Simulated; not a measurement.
Run report: LaP$_{5}$, geometry relaxation (part 1 of 2)

LaP$_{5}$ (P2₁/m, 12 atoms in the cell), computed with DFT PBE, scalar-relativistic, plane waves, PAW, no spin polarisation.

The structure derives from an entry of the Crystallography Open Database. It belongs to a series of runs on one base structure; here: Gd -> La on all its sites, cell and atoms relaxed. Figures and captions count atoms from 1; the log counts them from 0 in places.

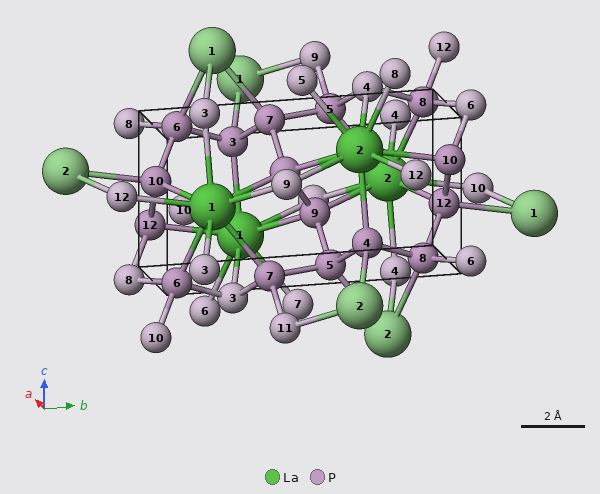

Fig. 1: The starting structure (ball-and-stick view of the cell of the calculation, seen at an oblique angle; neighbours outside the cell are drawn fainter; atoms are numbered from 1 in the order of the input). An atom can appear more than once, as a periodic image.

**Input**
```yaml
crystal:
  lattice:
    - [5.0234775742, 0.0, 0.0089519941]
    - [0.0, 9.5931624983, 0.0]
    - [-1.182739699, 0.0, 5.3217891257]
  atoms:
    - { symbol: La, position: [0.0080031605, 0.25, 0.350161794] }
    - { symbol: La, position: [0.9919968395, 0.75, 0.649838206] }
    - { symbol: P, position: [0.2797635804, 0.25, 0.8987023982] }
    - { symbol: P, position: [0.7202364196, 0.75, 0.1012976018] }
    - { symbol: P, position: [0.3830635589, 0.5920837083, 0.0437310074] }
    - { symbol: P, position: [0.6169364411, 0.0920837083, 0.9562689926] }
    - { symbol: P, position: [0.6169364411, 0.4079162917, 0.9562689926] }
    - { symbol: P, position: [0.3830635589, 0.9079162917, 0.0437310074] }
    - { symbol: P, position: [0.2874720724, 0.5301208026, 0.4035484128] }
    - { symbol: P, position: [0.7125279276, 0.0301208026, 0.5964515872] }
    - { symbol: P, position: [0.7125279276, 0.4698791974, 0.5964515872] }
    - { symbol: P, position: [0.2874720724, 0.9698791974, 0.4035484128] }
basis:
  ecutwfc: 420
kpoints:
  mp_grid: { grid: [4, 2, 4] }
hamiltonian:
  xc: pbe
scf:
  occupations: { method: gaussian, width: 0.1 }
output:
  forces: true
  stress: true
  eigenvalues: true
relax:
  adjacent_minimum: "off"
  f_tol: 0.05
  max_steps: 50
  cell: { stress_tol: 0.5 }
```

Run on 8 threads of Arm Neoverse V2, 24 GiB of memory available, shared host.

Run as:
```bash
dft run input.yaml --threads 8 --pin off --max-ram 14336MiB --backend cpu --events-out ev --progress --plain --runs-dir out
```

**Log**
```
Engine: dft, aarch64-unknown-linux-gnu
Pseudopotentials: kind: paw
Pseudopotential: La, paw, valence charge 11, recommended cutoff 420 eV (normal), La.paw
Pseudopotential: P, paw, valence charge 5, recommended cutoff 420 eV (normal), P.paw
Functional definition: PBE
  parameter kappa = 0.804
  parameter beta = 0.06672455060314922
  exchange = pbe_x(kappa = kappa, mu = beta*pi^2/3)
  correlation = pbe_c(beta = beta)
Crystal: 12 atoms, lattice volume = 256.564 Å³
Basis set: ecut = 420 eV, 4987 PW (Γ), exchange–correlation on 72×144×80 points (8 copies of the dense FFT grid, shifted against one another)
Bands: 48, of which v1, the nominal top of the filled ones, is band 36 counted from 1 (35 counted from 0)
Symmetry: 4 space group operations
Space group: P21/m (ITA 11), of the structure as read, at distance tolerance 6.4e-5 Å
k-points: 20 of 32
Non-local potential: La, projectors of the file, l = 0: 3, l = 1: 2, l = 2: 2, l = 3: 3
Non-local potential: P, projectors of the file, l = 0: 2, l = 1: 2, l = 2: 2
PAW form: soft (Blöchl's): semilocal exchange-correlation on the pseudo side does not see the compensation charge
PAW one-centre angular grid: La, 590 points (default); XC on 64 Gauss nodes
PAW one-centre angular grid: P, 110 points (default); XC on 64 Gauss nodes
Initial density: superposition of atomic densities (neutral atoms: chi_scale 0, normalization atom), corrected by the library's trained network
Initial wavefunctions: pseudopotential atomic-orbital guess
Functional: x = pbe(κ = 0.804, μ = 0.2195149727645171), c = pbe(β = 0.06672455060314922)
SCF iter   1: F=—  HF=-20063.845395 eV  |F-HF|=—  |Δ(HF+E_count)|=         —  Δρ=4.07e-3  dr2=3.43e-2  ethr=1.77e-3  ⟨swp⟩=10.4  Hψ=5741  notcnv=0
preconditioner: auto → Kerker (q_TF=auto, 2.208 Å⁻¹)  [metal: Δε(μ)=0.073 eV  Ē_g=9.364 eV  σ=0.100 eV  W_gap=0.37  n_scr=42 (ndim 8)  ℏωp=19.1 eV  f_vac=0.000  D(μ)=1.10/eV (n_scr^D=2)]
SCF iter   2: F=—  HF=-20063.846412 eV  |F-HF|=—  |Δ(HF+E_count)|=   1.02e-3  Δρ=2.26e-3  dr2=9.02e-3  ethr=4.77e-5  ⟨swp⟩=2.3  Hψ=1754  notcnv=0  defer=48
SCF iter   3: F=—  HF=-20063.850392 eV  |F-HF|=—  |Δ(HF+E_count)|=   3.98e-3  Δρ=3.92e-4  dr2=6.08e-4  ethr=1.25e-5  ⟨swp⟩=2.8  Hψ=1611  notcnv=0  defer=48
SCF iter   4: F=—  HF=-20063.850438 eV  |F-HF|=—  |Δ(HF+E_count)|=   4.58e-5  Δρ=1.28e-4  dr2=7.20e-5  ethr=8.44e-7  ⟨swp⟩=2.4  Hψ=1408  notcnv=0  defer=48
SCF iter   5: F=—  HF=-20063.850448 eV  |F-HF|=—  |Δ(HF+E_count)|=   1.01e-5  Δρ=2.87e-5  dr2=2.52e-6  ethr=1.00e-7  ⟨swp⟩=2.4  Hψ=1608  notcnv=0  defer=54
SCF iter   6: F=—  HF=-20063.850449 eV  |F-HF|=—  |Δ(HF+E_count)|=   8.91e-7  Δρ=9.76e-6  dr2=3.98e-7  ethr=3.50e-9  ⟨swp⟩=3.0  Hψ=1691  notcnv=0  defer=58
SCF iter   7: F=-20063.850449 eV  HF=-20063.850449 eV  |F-HF|=3.74e-9  |Δ(HF+E_count)|=   9.20e-8  Δρ=2.74e-6  dr2=3.72e-8  ethr=1.39e-10  ⟨swp⟩=18.9  Hψ=6292  notcnv=0
SCF 1 converged in 7 iterations: F = -20063.850449 eV  dr2 = 3.72e-8
  greatest PAW one-centre occupation: 0.972 electrons in one spin orbital (limit 2), on the La atom at site 1 (counted from 0), in its partial waves of l = 0
relax step   1: F+E_penalty+E_count = -20063.85044891 eV  Δ(F+E_penalty+E_count) = +0.000e0 eV  max|allowed force component| = 6.562e-1 eV/Å  Δτ_max = 0.0000 Å  P = +2.130 GPa  Ω = 256.564 Å³  (7 SCF iters, dr2 threshold 1.00e-7 eV, accepted)
Crystal: 12 atoms, lattice volume = 289.317 Å³
Basis set: ecut = 420 eV, 5647 PW (Γ), exchange–correlation on 72×144×80 points (8 copies of the dense FFT grid, shifted against one another)
Initial density: handed on by an earlier stage of this run
Initial wavefunctions: those handed on with the density
iter 1 solved again at ethr=1.51e-3 eV; its pass at ethr=3.10e-3 eV (dr2=1.09e0 eV) is discarded
SCF iter   1: F=—  HF=-20064.025238 eV  |F-HF|=—  |Δ(HF+E_count)|=         —  Δρ=1.18e-2  dr2=1.10e0  ethr=1.51e-3  ⟨swp⟩=1.5  Hψ=7619  notcnv=0  defer=2
preconditioner: auto → Kerker (q_TF=auto, 2.164 Å⁻¹)  [metal: Δε(μ)=0.028 eV  Ē_g=9.417 eV  σ=0.100 eV  W_gap=0.16  n_scr=42 (ndim 8)  ℏωp=18.0 eV  f_vac=0.000  D(μ)=0.83/eV (n_scr^D=2)]
SCF iter   2: F=—  HF=-20063.830623 eV  |F-HF|=—  |Δ(HF+E_count)|=   1.95e-1  Δρ=7.04e-3  dr2=4.29e-1  ethr=1.51e-3  ⟨swp⟩=6.8  Hψ=1982  notcnv=0  defer=5
preconditioner: auto → Resta (q_TF=auto, 2.164 Å⁻¹)  ε∞=4.8  [insulator: Δε(μ)=0.317 eV  Ē_g=9.214 eV  σ=0.100 eV  W_gap=0.55  n_scr=42 (ndim 8)  ℏωp=18.0 eV  f_vac=0.000  D(μ)=0.95/eV (n_scr^D=2)  ε∞_Penn≈4.8]
SCF iter   3: F=—  HF=-20063.753625 eV  |F-HF|=—  |Δ(HF+E_count)|=   7.70e-2  Δρ=2.05e-3  dr2=2.19e-2  ethr=5.96e-4  ⟨swp⟩=5.8  Hψ=2199  notcnv=0  defer=82
SCF iter   4: F=—  HF=-20063.753488 eV  |F-HF|=—  |Δ(HF+E_count)|=   1.37e-4  Δρ=1.01e-3  dr2=1.00e-2  ethr=3.04e-5  ⟨swp⟩=5.0  Hψ=2183  notcnv=0  defer=123
SCF iter   5: F=—  HF=-20063.751806 eV  |F-HF|=—  |Δ(HF+E_count)|=   1.68e-3  Δρ=3.59e-4  dr2=1.39e-3  ethr=1.39e-5  ⟨swp⟩=2.9  Hψ=1437  notcnv=0  defer=126
SCF iter   6: F=—  HF=-20063.751678 eV  |F-HF|=—  |Δ(HF+E_count)|=   1.29e-4  Δρ=8.63e-5  dr2=6.96e-5  ethr=1.94e-6  ⟨swp⟩=2.8  Hψ=1466  notcnv=0  defer=126
SCF iter   7: F=—  HF=-20063.751724 eV  |F-HF|=—  |Δ(HF+E_count)|=   4.62e-5  Δρ=2.54e-5  dr2=5.46e-6  ethr=9.67e-8  ⟨swp⟩=2.8  Hψ=1752  notcnv=0  defer=126
SCF iter   8: F=-20063.751724 eV  HF=-20063.751724 eV  |F-HF|=7.45e-8  |Δ(HF+E_count)|=   3.47e-8  Δρ=3.91e-6  dr2=6.22e-8  ethr=1.67e-9  ⟨swp⟩=20.9  Hψ=7786  notcnv=0
SCF 2 converged in 8 iterations: F = -20063.751724 eV  dr2 = 6.22e-8
relax step   2: F+E_penalty+E_count = -20063.75172421 eV  Δ(F+E_penalty+E_count) = +9.872e-2 eV  max|allowed force component| = 3.840e-1 eV/Å  Δτ_max = 0.1276 Å  P = -3.584 GPa  Ω = 289.317 Å³  energy of the carried Pulay correction = -3.081e-3 eV  (8 SCF iters, dr2 threshold 1.20e-6 eV, rejected (line search))
Crystal: 12 atoms, lattice volume = 269.787 Å³
Basis set: ecut = 420 eV, 5303 PW (Γ), exchange–correlation on 72×144×80 points (8 copies of the dense FFT grid, shifted against one another)
iter 1 solved again at ethr=3.74e-4 eV; its pass at ethr=3.10e-3 eV (dr2=2.69e-1 eV) is discarded
SCF iter   1: F=—  HF=-20064.158272 eV  |F-HF|=—  |Δ(HF+E_count)|=         —  Δρ=6.19e-3  dr2=2.78e-1  ethr=3.74e-4  ⟨swp⟩=1.9  Hψ=6614  notcnv=0  defer=1
preconditioner: auto → Resta (q_TF=auto, 2.189 Å⁻¹)  ε∞=5.2  [insulator: Δε(μ)=0.180 eV  Ē_g=9.095 eV  σ=0.100 eV  W_gap=0.52  n_scr=42 (ndim 8)  ℏωp=18.6 eV  f_vac=0.000  D(μ)=1.09/eV (n_scr^D=2)  ε∞_Penn≈5.2]
SCF iter   2: F=—  HF=-20064.096994 eV  |F-HF|=—  |Δ(HF+E_count)|=   6.13e-2  Δρ=2.95e-3  dr2=4.37e-2  ethr=3.74e-4  ⟨swp⟩=5.5  Hψ=1984  notcnv=0
preconditioner: auto → Kerker (q_TF=auto, 2.189 Å⁻¹)  [metal: Δε(μ)=0.069 eV  Ē_g=9.262 eV  σ=0.100 eV  W_gap=0.34  n_scr=42 (ndim 8)  ℏωp=18.6 eV  f_vac=0.000  D(μ)=1.06/eV (n_scr^D=2)]
SCF iter   3: F=—  HF=-20064.090964 eV  |F-HF|=—  |Δ(HF+E_count)|=   6.03e-3  Δρ=1.01e-3  dr2=3.89e-3  ethr=6.08e-5  ⟨swp⟩=3.6  Hψ=2031  notcnv=0  defer=33
SCF iter   4: F=—  HF=-20064.090637 eV  |F-HF|=—  |Δ(HF+E_count)|=   3.27e-4  Δρ=3.51e-4  dr2=9.39e-4  ethr=5.40e-6  ⟨swp⟩=3.2  Hψ=2048  notcnv=0  defer=59
SCF iter   5: F=—  HF=-20064.090610 eV  |F-HF|=—  |Δ(HF+E_count)|=   2.71e-5  Δρ=1.02e-4  dr2=5.64e-5  ethr=1.30e-6  ⟨swp⟩=2.6  Hψ=1616  notcnv=0  defer=60
SCF iter   6: F=—  HF=-20064.090617 eV  |F-HF|=—  |Δ(HF+E_count)|=   6.47e-6  Δρ=3.00e-5  dr2=5.93e-6  ethr=7.84e-8  ⟨swp⟩=2.6  Hψ=1710  notcnv=0  defer=60
SCF iter   7: F=—  HF=-20064.090655 eV  |F-HF|=—  |Δ(HF+E_count)|=   3.86e-5  Δρ=8.76e-6  dr2=3.76e-7  ethr=8.23e-9  ⟨swp⟩=2.9  Hψ=1682  notcnv=0  defer=59
SCF iter   8: F=—  HF=-20064.090656 eV  |F-HF|=—  |Δ(HF+E_count)|=   1.82e-7  Δρ=3.37e-6  dr2=6.51e-8  ethr=5.22e-10  ⟨swp⟩=2.5  Hψ=1554  notcnv=0  defer=59
SCF iter   9: F=-20064.090656 eV  HF=-20064.090656 eV  |F-HF|=1.57e-9  |Δ(HF+E_count)|=   9.83e-9  Δρ=9.25e-7  dr2=6.34e-9  ethr=1.67e-11  ⟨swp⟩=16.4  Hψ=6612  notcnv=0
SCF 3 converged in 9 iterations: F = -20064.090656 eV  dr2 = 6.34e-9
relax step   3: F+E_penalty+E_count = -20064.09065555 eV  Δ(F+E_penalty+E_count) = -2.402e-1 eV  max|allowed force component| = 1.142e-1 eV/Å  Δτ_max = 0.0658 Å  P = -0.623 GPa  Ω = 269.787 Å³  energy of the carried Pulay correction = -1.290e-3 eV  (9 SCF iters, accepted)
Crystal: 12 atoms, lattice volume = 268.152 Å³
Basis set: ecut = 420 eV, 5275 PW (Γ), exchange–correlation on 72×144×80 points (8 copies of the dense FFT grid, shifted against one another)
iter 1 solved again at ethr=2.81e-6 eV; its pass at ethr=3.10e-3 eV (dr2=2.02e-3 eV) is discarded
SCF iter   1: F=—  HF=-20064.099872 eV  |F-HF|=—  |Δ(HF+E_count)|=         —  Δρ=9.63e-4  dr2=2.07e-3  ethr=2.81e-6  ⟨swp⟩=3.2  Hψ=6228  notcnv=0
preconditioner: auto → Kerker (q_TF=auto, 2.191 Å⁻¹)  [metal: Δε(μ)=0.066 eV  Ē_g=9.300 eV  σ=0.100 eV  W_gap=0.33  n_scr=42 (ndim 8)  ℏωp=18.7 eV  f_vac=0.000  D(μ)=1.09/eV (n_scr^D=2)]
SCF iter   2: F=—  HF=-20064.099613 eV  |F-HF|=—  |Δ(HF+E_count)|=   2.59e-4  Δρ=5.70e-4  dr2=7.73e-4  ethr=2.81e-6  ⟨swp⟩=1.0  Hψ=960  notcnv=0
SCF iter   3: F=—  HF=-20064.099521 eV  |F-HF|=—  |Δ(HF+E_count)|=   9.22e-5  Δρ=7.45e-5  dr2=2.55e-5  ethr=1.07e-6  ⟨swp⟩=2.2  Hψ=1395  notcnv=0
SCF iter   4: F=—  HF=-20064.099524 eV  |F-HF|=—  |Δ(HF+E_count)|=   2.89e-6  Δρ=2.19e-5  dr2=3.22e-6  ethr=3.54e-8  ⟨swp⟩=2.6  Hψ=1783  notcnv=0
SCF iter   5: F=-20064.099524 eV  HF=-20064.099524 eV  |F-HF|=4.56e-8  |Δ(HF+E_count)|=   5.17e-7  Δρ=8.05e-6  dr2=4.06e-7  ethr=1.67e-9  ⟨swp⟩=13.2  Hψ=5760  notcnv=0
SCF 4 converged in 5 iterations: F = -20064.099524 eV  dr2 = 4.06e-7
relax step   4: F+E_penalty+E_count = -20064.09952437 eV  Δ(F+E_penalty+E_count) = -8.869e-3 eV  max|allowed force component| = 5.390e-2 eV/Å  Δτ_max = 0.0193 Å  P = -0.126 GPa  Ω = 268.152 Å³  energy of the carried Pulay correction = -1.134e-3 eV  (5 SCF iters, dr2 threshold 1.20e-6 eV, accepted)
Crystal: 12 atoms, lattice volume = 266.751 Å³
Basis set: ecut = 420 eV, 5247 PW (Γ), exchange–correlation on 72×144×80 points (8 copies of the dense FFT grid, shifted against one another)
iter 1 solved again at ethr=6.34e-6 eV; its pass at ethr=3.10e-3 eV (dr2=4.57e-3 eV) is discarded
SCF iter   1: F=—  HF=-20064.102386 eV  |F-HF|=—  |Δ(HF+E_count)|=         —  Δρ=1.45e-3  dr2=4.51e-3  ethr=6.34e-6  ⟨swp⟩=3.6  Hψ=6319  notcnv=0
preconditioner: auto → Resta (q_TF=auto, 2.193 Å⁻¹)  ε∞=5.1  [insulator: Δε(μ)=0.155 eV  Ē_g=9.312 eV  σ=0.100 eV  W_gap=0.54  n_scr=42 (ndim 8)  ℏωp=18.7 eV  f_vac=0.000  D(μ)=1.17/eV (n_scr^D=2)  ε∞_Penn≈5.1]
SCF iter   2: F=—  HF=-20064.101861 eV  |F-HF|=—  |Δ(HF+E_count)|=   5.24e-4  Δρ=8.40e-4  dr2=1.61e-3  ethr=6.26e-6  ⟨swp⟩=1.0  Hψ=960  notcnv=0
SCF iter   3: F=—  HF=-20064.101828 eV  |F-HF|=—  |Δ(HF+E_count)|=   3.31e-5  Δρ=1.68e-4  dr2=1.40e-4  ethr=2.24e-6  ⟨swp⟩=2.0  Hψ=1461  notcnv=0
SCF iter   4: F=—  HF=-20064.101844 eV  |F-HF|=—  |Δ(HF+E_count)|=   1.58e-5  Δρ=1.03e-4  dr2=7.14e-5  ethr=1.94e-7  ⟨swp⟩=2.4  Hψ=1652  notcnv=0
SCF iter   5: F=—  HF=-20064.101830 eV  |F-HF|=—  |Δ(HF+E_count)|=   1.39e-5  Δρ=4.47e-5  dr2=1.24e-5  ethr=9.92e-8  ⟨swp⟩=2.4  Hψ=1307  notcnv=0
SCF iter   6: F=—  HF=-20064.101828 eV  |F-HF|=—  |Δ(HF+E_count)|=   2.27e-6  Δρ=2.06e-5  dr2=2.90e-6  ethr=1.72e-8  ⟨swp⟩=2.4  Hψ=1368  notcnv=0
SCF iter   7: F=—  HF=-20064.101827 eV  |F-HF|=—  |Δ(HF+E_count)|=   6.52e-7  Δρ=5.94e-6  dr2=2.48e-7  ethr=4.03e-9  ⟨swp⟩=2.5  Hψ=1506  notcnv=0
SCF iter   8: F=-20064.101827 eV  HF=-20064.101827 eV  |F-HF|=4.61e-9  |Δ(HF+E_count)|=   6.67e-8  Δρ=9.46e-7  dr2=6.40e-9  ethr=2.52e-10  ⟨swp⟩=13.7  Hψ=5773  notcnv=0
SCF 5 converged in 8 iterations: F = -20064.101827 eV  dr2 = 6.40e-9
relax step   5: F+E_penalty+E_count = -20064.10182682 eV  Δ(F+E_penalty+E_count) = -2.302e-3 eV  max|allowed force component| = 7.311e-2 eV/Å  Δτ_max = 0.0351 Å  P = +0.018 GPa  Ω = 266.751 Å³  energy of the carried Pulay correction = -9.994e-4 eV  (8 SCF iters, dr2 threshold 1.82e-7 eV, accepted)
Crystal: 12 atoms, lattice volume = 265.991 Å³
Basis set: ecut = 420 eV, 5227 PW (Γ), exchange–correlation on 72×144×80 points (8 copies of the dense FFT grid, shifted against one another)
iter 1 solved again at ethr=3.08e-6 eV; its pass at ethr=3.10e-3 eV (dr2=2.22e-3 eV) is discarded
SCF iter   1: F=—  HF=-20064.105318 eV  |F-HF|=—  |Δ(HF+E_count)|=         —  Δρ=8.57e-4  dr2=2.18e-3  ethr=3.08e-6  ⟨swp⟩=3.9  Hψ=6321  notcnv=0
preconditioner: auto → Resta (q_TF=auto, 2.194 Å⁻¹)  ε∞=5.1  [insulator: Δε(μ)=0.139 eV  Ē_g=9.321 eV  σ=0.100 eV  W_gap=0.53  n_scr=42 (ndim 8)  ℏωp=18.8 eV  f_vac=0.000  D(μ)=1.21/eV (n_scr^D=2)  ε∞_Penn≈5.1]
SCF iter   2: F=—  HF=-20064.104926 eV  |F-HF|=—  |Δ(HF+E_count)|=   3.92e-4  Δρ=4.63e-4  dr2=4.98e-4  ethr=3.03e-6  ⟨swp⟩=2.6  Hψ=1373  notcnv=0
SCF iter   3: F=—  HF=-20064.104849 eV  |F-HF|=—  |Δ(HF+E_count)|=   7.66e-5  Δρ=7.52e-5  dr2=1.63e-5  ethr=6.92e-7  ⟨swp⟩=2.7  Hψ=1703  notcnv=0
SCF iter   4: F=—  HF=-20064.104879 eV  |F-HF|=—  |Δ(HF+E_count)|=   2.99e-5  Δρ=1.90e-5  dr2=1.14e-6  ethr=2.27e-8  ⟨swp⟩=2.4  Hψ=1721  notcnv=0
SCF iter   5: F=-20064.104880 eV  HF=-20064.104880 eV  |F-HF|=2.05e-8  |Δ(HF+E_count)|=   5.06e-7  Δρ=4.75e-6  dr2=8.18e-8  ethr=4.64e-10  ⟨swp⟩=13.7  Hψ=5989  notcnv=0
SCF 6 converged in 5 iterations: F = -20064.104880 eV  dr2 = 8.18e-8
relax step   6: F+E_penalty+E_count = -20064.10487963 eV  Δ(F+E_penalty+E_count) = -3.053e-3 eV  max|allowed force component| = 3.341e-2 eV/Å  Δτ_max = 0.0107 Å  P = +0.067 GPa  Ω = 265.991 Å³  energy of the carried Pulay correction = -9.262e-4 eV  (5 SCF iters, dr2 threshold 3.34e-7 eV, accepted)
Initial wavefunctions: pseudopotential atomic-orbital guess (no wavefunctions were taken with the density)
iter 1 solved again at ethr=1.01e-6 eV; its pass at ethr=3.10e-3 eV (dr2=7.30e-4 eV) is discarded
SCF iter   1: F=—  HF=-20064.106192 eV  |F-HF|=—  |Δ(HF+E_count)|=         —  Δρ=2.98e-5  dr2=2.81e-7  ethr=1.01e-6  ⟨swp⟩=5.8  Hψ=9115  notcnv=0
eigensolver tolerance schedule: the retry pair's looser diagonalisation over-reported the residual by 2593.85 of it (diagonalisation noise at 5.62 of the residual, at the tolerance the schedule requests for it); recorded, not acted on — ethr = c·dr2/N_el stays at c = 1.0e-1
preconditioner: auto → Resta (q_TF=auto, 2.194 Å⁻¹)  ε∞=5.1  [insulator: Δε(μ)=0.131 eV  Ē_g=9.327 eV  σ=0.100 eV  W_gap=0.52  n_scr=42 (ndim 8)  ℏωp=18.8 eV  f_vac=0.000  D(μ)=1.23/eV (n_scr^D=2)  ε∞_Penn≈5.1]
SCF iter   2: F=—  HF=-20064.106219 eV  |F-HF|=—  |Δ(HF+E_count)|=   2.67e-5  Δρ=1.58e-5  dr2=9.05e-8  ethr=3.91e-10  ⟨swp⟩=4.0  Hψ=2368  notcnv=0
SCF iter   3: F=—  HF=-20064.106220 eV  |F-HF|=—  |Δ(HF+E_count)|=   8.26e-7  Δρ=1.80e-6  dr2=1.41e-8  ethr=1.26e-10  ⟨swp⟩=2.0  Hψ=1547  notcnv=0
SCF iter   4: F=-20064.106220 eV  HF=-20064.106220 eV  |F-HF|=3.89e-10  |Δ(HF+E_count)|=   2.19e-9  Δρ=7.25e-7  dr2=2.16e-9  ethr=1.67e-11  ⟨swp⟩=12.6  Hψ=5119  notcnv=0
SCF 7 converged in 4 iterations: F = -20064.106220 eV  dr2 = 2.16e-9
relax step   7: F+E_penalty+E_count = -20064.10621997 eV  Δ(F+E_penalty+E_count) = -1.340e-3 eV  max|allowed force component| = 3.331e-2 eV/Å  Δτ_max = 0.0000 Å  P = +0.079 GPa  Ω = 265.991 Å³  stress off target by 1.50e-1 GPa  SCF on the basis re-selected at this cell (its energy is not comparable with the rows above)  (4 SCF iters)
```

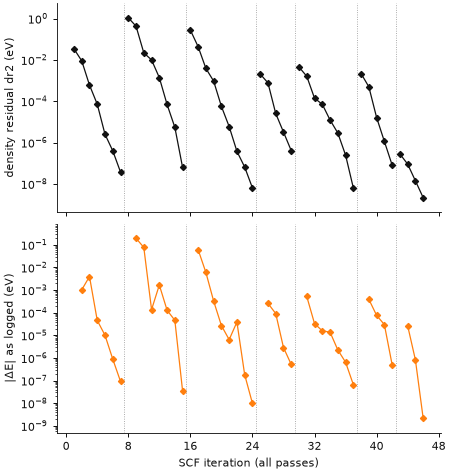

Fig. 2: Convergence of the self-consistent field: density residual dr2 and size of the energy change against the SCF iteration. The dotted lines part the SCF passes of the relaxation: geometry steps, rejected trials and re-solves on a re-selected basis. The 7 passes take 4 to 9 iterations each, 46 in all.

Cost: the PBE cell relaxation behind this (12 atoms in its input) took 22 s on 8 threads of Arm Neoverse V2. The machine was shared, so the time is rough. The program was a development build.
